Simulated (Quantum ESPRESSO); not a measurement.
# LaS: crystal structure

LaS in the cubic space group Fm3̄m, with a = 5.806 Å. This is the relaxed structure, by PBEsol in Quantum ESPRESSO.

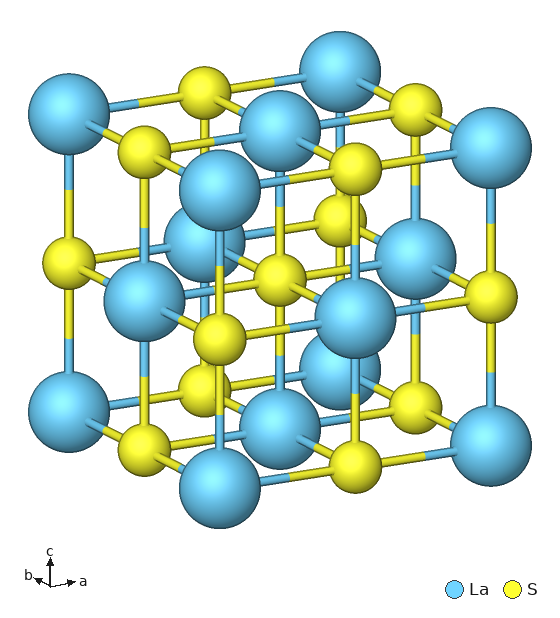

An atom on a face belongs half to this cell, one on an edge a quarter and one at a corner an eighth, since the neighbouring cells share it. That gives:

| element | place | drawn | share of each | atoms |
| --- | --- | --- | --- | --- |
| La | at a corner | 8 | 1/8 | 1 |
| La | on a face | 6 | 1/2 | 3 |
| S | on an edge | 12 | 1/4 | 3 |
| S | inside | 1 | 1 | 1 |

So the cell holds 4 La and 4 S, which is four formula units of LaS.

Its volume is 195.70 Å³ and the atoms in it weigh 683.86 u, so the density is 683.86 × 1.6605 / 195.70 = 5.80 g/cm³.

Run time: 39 s on 8 MPI ranks of Arm Neoverse V1, shared host (Quantum ESPRESSO's pw.x, cell relaxation, PBEsol, LaS, 2 atoms, k-mesh 10×10×10, cutoff 612.3 eV).

[This study's Quantum ESPRESSO runs used version 7.5.]
